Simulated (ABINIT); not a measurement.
# NaHO (P4/nmm): G0W0 with ABINIT, start to end, part 3 of 3

How does a plane-wave GW calculation on NaHO (P4/nmm) run from the first input to the gap?

ABINIT 10.8.3; LDA and many-body steps on it, plane waves. Known limits of the many-body steps: not at the basis limit; coarse k mesh.

So far. Step 3 (Bands along the symmetry lines): The gap is 3.194 eV, as in the run before at this level. Step 4 (Empty states on the mesh, 2×2×4 mesh, 61 bands): On this mesh the gap is 3.194 eV.

### 5. Screening, 2×2×4 mesh, 57 bands, screening to 106.1 eV

The RPA dielectric matrix is built and inverted for each q.

This step: RPA screening on LDA, plane waves, norm-conserving pseudopotentials.

run.abi

```
acell 3*1.0 Angstrom
rprim 
  4.410346716200 0.000000000000 0.000000000000
  0.000000000000 4.410346716200 0.000000000000
  0.000000000000 0.000000000000 3.215392708200
ntypat 3
znucl 11 1 8
natom 6
typat 1 1 2 2 3 3
xred 
  0.000000000000 0.000000000000 0.000000000000
  0.500000000000 0.500000000000 0.000000000000
  0.000000000000 0.500000000000 0.535675870000
  0.500000000000 0.000000000000 0.464324130000
  0.000000000000 0.500000000000 0.235235840000
  0.500000000000 0.000000000000 0.764764160000
pp_dirpath "pseudos"
pseudos "Na.upf, H.upf, O.upf"
ecut 38
ngkpt 2 2 4
nshiftk 1
shiftk 0 0 0
kptopt 1
chksymbreak 0
istwfk *1
occopt 1
irdwfk 1
optdriver 3
nband 57
ecuteps 3.9
inclvkb 2
awtr 1
symchi 1
indata_prefix "in"
outdata_prefix "out"
tmpdata_prefix "tmp"
```

Launch:

```sh
> OMP_NUM_THREADS=1 mpirun -n 4 abinit run.abi > log
```

Numbers of over 12 decimals in the logs are rounded to 6 here.

Log:

```text
.Version 10.8.3 of ABINIT. v10.8.2 released Aug 2026.

 Symmetries : space group P4/n m m (#129); Bravais tP (primitive tetrag.)
[... echo of the input left out ...]
== DATASET  1 ==================================================================
-   mpi_nproc: 4, omp_nthreads: 1 (-1 if OMP is not activated)

--- !DatasetInfo
iteration_state: {dtset: 1, }
dimensions: {natom: 6, nkpt: 9, mband: 57, nsppol: 1, nspinor: 1, nspden: 1, mpw: 4789, }
cutoff_energies: {ecut:  38.0, pawecutdg:  -1.0, }
electrons: {nelect:   3.20000000E+01, charge:   0.00000000E+00, occopt:   1.00000000E+00, tsmear:   1.00000000E-02, }

 SCREENING: Calculation of the susceptibility and dielectric matrices

 Based on a program developped by R.W. Godby, V. Olevano, G. Onida, and L. Reining.
 Incorporated in ABINIT by V. Olevano, G.-M. Rignanese, and M. Torrent.
.Using double precision arithmetic ; gwpc =  8

[... cell and pseudopotentials left out ...]
--------------------------------------------------------------------------------

 ==== K-mesh for the wavefunctions ====
 Number of points in the irreducible wedge :     9
[... list of points left out ...]
 Together with 16 symmetry operations and time-reversal symmetry
 yields    16 points in the full Brillouin Zone.

 ==== Q-mesh for the screening function ====
 Number of points in the irreducible wedge :     9
[... list of points left out ...]
 Together with 16 symmetry operations and time-reversal symmetry
 yields    16 points in the full Brillouin Zone.

 setmesh: FFT mesh size selected  =    32x   32x   24
          total number of points  =        24576

 vcoul_init : cutoff-mode = AUXILIARY_FUNCTION
 q-points for optical limit:   1
     1)      0.000010    0.000020    0.000030

- screening: taking advantage of time-reversal symmetry
- Maximum band index for partially occupied states nbvw = 16
- Remaining bands to be divided among processors   nbcw = 41
- Number of bands treated by each node ~10

 Number of electrons calculated from density =   32.0000; Expected =   32.0000
 average of density, n =  0.075818
 r_s =    1.4657
 omega_plasma =   26.5609 [eV]

 calculating chi0 at frequencies [eV] :
  1    0.000000E+00    0.000000E+00
  2    0.000000E+00    2.656089E+01

--------------------------------------------------------------------------------
  q-point number  1        q = ( 0.000000, 0.000000, 0.000000) [r.l.u.]
--------------------------------------------------------------------------------
[... chi0 elements left out ...]
 For q-point:  0.000010 0.000020 0.000030
  dielectric constant =   2.3442
  dielectric constant without local fields =   2.5605

  Average fulfillment of the sum rule on Im[epsilon] for q-point    1 :     30.87  [%]
[... wings left out ...]
  q-point number  2        q = ( 0.500000, 0.000000, 0.000000) [r.l.u.]
--------------------------------------------------------------------------------
[... chi0 elements left out ...]
  Average fulfillment of the sum rule on Im[epsilon] for q-point    2 :     38.86  [%]

 [... 7 further q-points ...]
```

Wall time 28 s (4 MPI ranks of Intel Xeon Platinum 8259CL at 2.50GHz (Skylake/Cascade Lake), shared host); peak memory 0.89 GiB.

Numbers from this step:

```yaml
eps_infinity_with_local_fields_on_this_mesh_along_the_program_s_q_direction: 2.344
the_same_without_local_fields: 2.561
plasma_frequency: 26.56 eV
plane_waves_in_the_screening_matrix: 161
```

Local fields lower ε∞ by 8 %. On a Γ-centred mesh this coarse the value itself is usually too large, while a short band sum pulls it down.

### 6. Self-energy, 2×2×4 mesh, 57 bands, screening to 106.1 eV

The self-energy is evaluated for the states that the input lists, and the levels follow from it, in one-shot runs by the linearised quasiparticle equation.

This step: G0W0 on LDA, plane waves, norm-conserving pseudopotentials.

run.abi, as its differences from that of step 5:

```diff
@@ -27,8 +27,17 @@
 irdwfk 1
-optdriver 3
+optdriver 4
 nband 57
+gwcalctyp 0
+ecutsigx 38
+symsigma 1
+nkptgw 2
+kptgw 
+  0.5000000000 0.5000000000 0.0000000000
+  0.0000000000 0.0000000000 0.0000000000
+bdgw 
+  15 18
+  15 18
 ecuteps 3.9
-inclvkb 2
-awtr 1
-symchi 1
+irdscr 1
+ppmodel 1
 indata_prefix "in"
```

Log:

```text
.Version 10.8.3 of ABINIT. v10.8.2 released Aug 2026.

 Symmetries : space group P4/n m m (#129); Bravais tP (primitive tetrag.)
[... echo of the input left out ...]
== DATASET  1 ==================================================================
-   mpi_nproc: 4, omp_nthreads: 1 (-1 if OMP is not activated)

--- !DatasetInfo
iteration_state: {dtset: 1, }
dimensions: {natom: 6, nkpt: 9, mband: 57, nsppol: 1, nspinor: 1, nspden: 1, mpw: 4789, }
cutoff_energies: {ecut:  38.0, pawecutdg:  -1.0, }
electrons: {nelect:   3.20000000E+01, charge:   0.00000000E+00, occopt:   1.00000000E+00, tsmear:   1.00000000E-02, }

 SIGMA: Calculation of the GW corrections

 Based on a program developped by R.W. Godby, V. Olevano, G. Onida, and L. Reining.
 Incorporated in ABINIT by V. Olevano, G.-M. Rignanese, and M. Torrent.
.Using double precision arithmetic ; gwpc =  8

[... cell and pseudopotentials left out ...]
--------------------------------------------------------------------------------

 ==== K-mesh for the wavefunctions ====
 Number of points in the irreducible wedge :     9
[... list of points left out ...]
 Together with 16 symmetry operations and time-reversal symmetry
 yields    16 points in the full Brillouin Zone.

 ==== Q-mesh for screening function ====
 Number of points in the irreducible wedge :     9
[... list of points left out ...]
 Together with 16 symmetry operations and time-reversal symmetry
 yields    16 points in the full Brillouin Zone.

 vcoul_init : cutoff-mode = AUXILIARY_FUNCTION
 q-points for optical limit:   1
     1)      0.000010    0.000020    0.000030
 setmesh: FFT mesh size selected  =    48x   48x   36
          total number of points  =        82944

 Number of electrons calculated from density =   32.0000; Expected =   32.0000
 average of density, n =  0.075818
 r_s =    1.4657
 omega_plasma =   26.5609 [eV]

 === KS Band Gaps ===
  >>>> For spin  1
   Minimum direct gap =   3.2410 [eV], located at k-point      :   0.0000  0.0000  0.0000
   Fundamental gap    =   3.1944 [eV], Top of valence bands at :   0.5000  0.5000  0.0000
                                       Bottom of conduction at :   0.0000  0.0000  0.0000
 SIGMA fundamental parameters:
 PLASMON POLE MODEL  1
 number of plane-waves for SigmaX                 4789
 number of plane-waves for SigmaC and W            161
 number of plane-waves for wavefunctions          4789
 number of bands                                    57
 number of independent spin polarizations            1
 number of spinorial components                      1
 number of k-points in IBZ                           9
 number of q-points in IBZ                           9
 number of symmetry operations                      16
 number of k-points in BZ                           16
 number of q-points in BZ                           16
 number of frequencies for dSigma/dE                 9
 frequency step for dSigma/dE [eV]                0.25
 number of omega for Sigma on real axis              0
 max omega for Sigma on real axis  [eV]           0.00
 zcut for avoiding poles [eV]                     0.10

 EPSILON^-1 parameters (SCR file):
 dimension of the eps^-1 matrix on file            161
 dimension of the eps^-1 matrix used               161
 number of plane-waves for wavefunctions          4789
 number of bands                                    57
 number of q-points in IBZ                           9
 number of frequencies                               2
 number of real frequencies                          1
 number of imag frequencies                          1

 matrix elements of self-energy operator (all in [eV])

 Perturbative Calculation

--- !SelfEnergy_ee
iteration_state: {dtset: 1, }
kpoint     : [   0.500,    0.500,    0.000, ]
spin       : 1
KS_gap     :    6.001
QP_gap     :    9.239
Delta_QP_KS:    3.238
data: !SigmaeeData |
     Band     E0 <VxcDFT>   SigX SigC(E0)      Z dSigC/dE  Sig(E)    E-E0       E
       15  -0.607 -18.975 -24.863   4.367   0.795  -0.257 -20.185  -1.209  -1.817
       16  -0.607 -18.975 -24.863   4.367   0.795  -0.257 -20.185  -1.209  -1.817
       17   5.394 -10.520  -5.329  -2.842   0.864  -0.157  -8.491   2.029   7.423
       18   5.394 -10.520  -5.329  -2.842   0.864  -0.157  -8.491   2.029   7.423

--- !SelfEnergy_ee
iteration_state: {dtset: 1, }
kpoint     : [   0.000,    0.000,    0.000, ]
spin       : 1
KS_gap     :    3.241
QP_gap     :    6.243
Delta_QP_KS:    3.002
data: !SigmaeeData |
     Band     E0 <VxcDFT>   SigX SigC(E0)      Z dSigC/dE  Sig(E)    E-E0       E
       15  -0.654 -18.927 -24.845   4.367   0.796  -0.257 -20.161  -1.234  -1.888
       16  -0.654 -18.927 -24.845   4.367   0.796  -0.257 -20.161  -1.234  -1.888
       17   2.587 -10.080  -5.449  -2.600   0.870  -0.150  -8.313   1.767   4.354
       18   6.670 -10.454  -4.999  -2.929   0.862  -0.161  -8.278   2.177   8.846

== END DATASET(S) ==============================================================
================================================================================

 -outvars: echo values of variables after computation  --------
           etotal      0.0000000000E+00
            nband          57
             nkpt           9
          spgroup         129
 [... the other variables as echoed above ...]

 Calculation completed.
```

Elapsed: 7 s, on 4 MPI ranks; peak memory 0.63 GiB.

This step gave:

```
G0W0 gap on the points computed              : 6.171 eV
starting gap on the mesh                     : 3.194 eV
k of the valence top                         : 0.5, 0.5, 0
k of the conduction bottom                   : 0, 0, 0
Z at the valence top                         : 0.795
Z at the conduction bottom                   : 0.87
least direct G0W0 gap on the computed points : 6.242 eV
```

The gap on the mesh goes from 3.19 eV to 6.17 eV, a correction of +2.98 eV.

Limits: finite bands, cutoff and mesh; coarse k mesh. v1 is the top filled band, c1 the lowest empty one. Levels before and after the correction, in eV, zero at the valence-band top of each column:

```csv
,conduction bottom,valence top
Kohn-Sham,3.19,0.00
G0W0,6.17,0.00
```

```
                       level  energy (eV)
Kohn-Sham  (0.5 0.5 0) v2-v1        0.000
Kohn-Sham  (0.5 0.5 0) c1-c2        6.001
Kohn-Sham            Γ v2-v1       -0.047
Kohn-Sham               Γ c1        3.194
Kohn-Sham               Γ c2        7.277
     G0W0  (0.5 0.5 0) v2-v1        0.000
     G0W0  (0.5 0.5 0) c1-c2        9.240
     G0W0            Γ v2-v1       -0.071
     G0W0               Γ c1        6.171
     G0W0               Γ c2       10.663
```

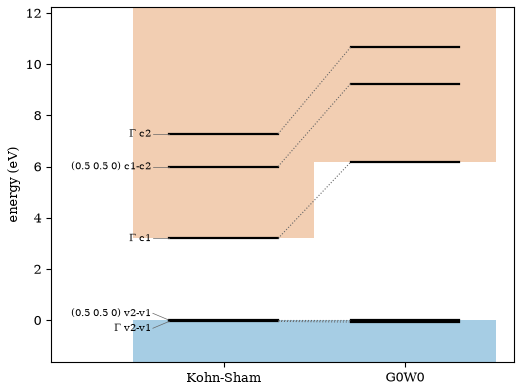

Levels before and after the correction. Shaded: valence and conduction bands.

### 7. Where the time went

Times are wall times on 4 MPI ranks of Intel Xeon Platinum 8259CL at 2.50GHz (Skylake/Cascade Lake), shared host, good to a factor of about two.

```
                          step  time  share  memory (GiB)
                  ground state  70 s   39 %           0.4
bands along the symmetry lines  44 s   25 %          0.42
      empty states on the mesh  30 s   17 %          0.33
                     screening  28 s   16 %          0.89
                   self-energy   7 s    4 %          0.63
```

### 8. Results

| Quantity | Value |
| --- | --- |
| LDA gap | 3.19 eV, indirect (only 47 meV under the direct gap) |
| G0W0 gap on the mesh | 6.17 eV |
| GW settings | 2×2×4 mesh, 57 bands, screening to 106.1 eV, Godby-Needs plasmon pole |
| known limits | not at the basis limit; coarse k mesh |

In words: G0W0 moves the gap on the mesh from 3.19 eV to 6.17 eV (+2.98 eV), with Z of 0.80 and 0.87 at the edges. Local fields lower the RPA ε∞ on this mesh from 2.56 to 2.34; a Γ-centred mesh this coarse tends to raise both, most where the direct gap is narrow, while a short band sum lowers them. Only 2 of the mesh's irreducible points were corrected, so a valley elsewhere could overtake. The dearest step here is «ground state». Bands and cutoff are finite, so the gap is not at the basis limit. The miss can reach some tenths of an eV and take either sign; the mesh is an error of its own. In the G0W0 run levels were corrected at 2 k points alone, so a gap called «on the mesh» is the least over those, and an edge elsewhere would be missed. The 2×2×4 mesh is coarse for this cell, which bears on the long-range parts of exchange and screening.

[Paths, hosts, dates, memory and timing lines, banners, echoed tables and standing remarks are left out of the program output.]

[Logs are printed without paths, hosts, clocks, repeated set-up lines and the standing remarks that a program may print on its own settings, such as how far it seeks lower states.]

[Runs of the session that timed out or met a known fault of the program may be left out.]

[Hosts, paths, dates, database ids (printed as entryN), source tags and the programs' standing remarks are cut or masked in the printed files.]

[G0W0 gaps are taken among the corrected bands and points alone; a level outside them can change the order at an edge.]

[Where the unnamed code stands beside ABINIT at settings called matched, ABINIT's density can come from a denser mesh and the files from another edition; pairs whose starting gaps differed by over 0.03 eV were left out, so agreement reads better than it is.]
